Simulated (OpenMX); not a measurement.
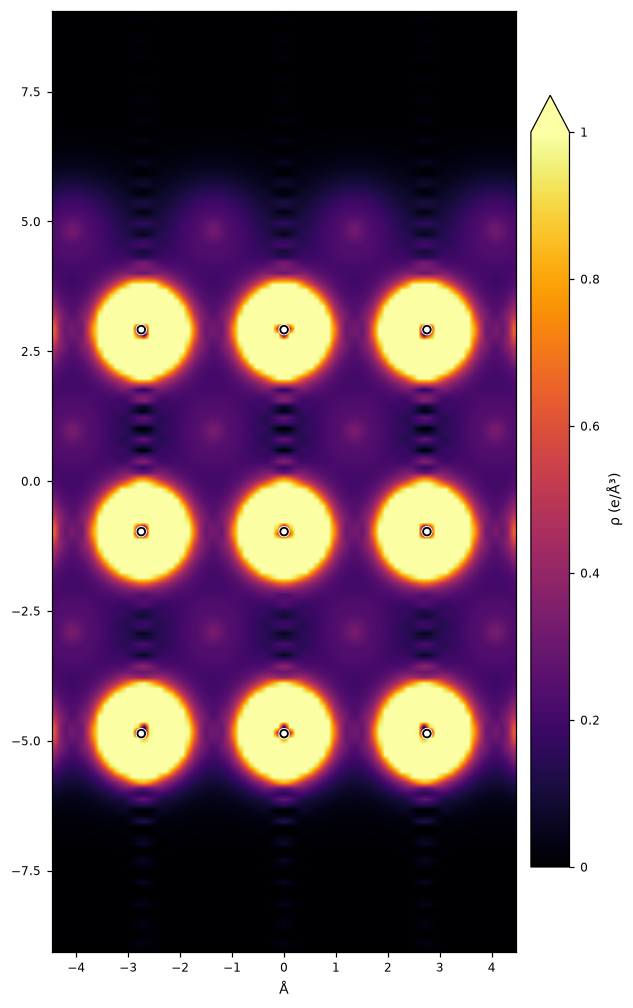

Pd (slab). Valence pseudo-density on the (010) plane of the calculation cell, a cut from vacuum to vacuum. Circles mark the nuclei in the plane (Pd).

Not relaxed (largest force 0.5 eV/Å).

Computed with Kohn-Sham DFT of a periodic cell, PBE, OpenMX 2013 PBE set (OpenMX 3.8.5).

Core electrons are replaced by pseudopotentials, and the valence fields are smoothed inside the atomic spheres.

```
Pd
1.0
     2.75050    0.00000    0.00000
     0.00000    2.75050    0.00000
     0.00000    0.00000   24.72450
Pd
6
Cartesian
  1.3753 1.3753 7.4999
  0.0000 0.0000 9.4450
  1.3753 1.3753 11.3898
  0.0000 0.0000 13.3347
  1.3753 1.3753 15.2795
  0.0000 0.0000 17.2246
```

What do the fields say about this system?

The plane passes through Pd nuclei. Pd–Pd (2.75 Å): ρ at the midpoint is about 0.32 e/Å³. The density dies away to nearly zero in the vacuum.

Cost: the PBE single point behind this (6 atoms in its input) needed 6.9 min of wall time on one thread of Arm Neoverse V1. Launch command: `openmx Pd.dat -nt 1 > Pd.std`. The host was shared, so the time is rough.
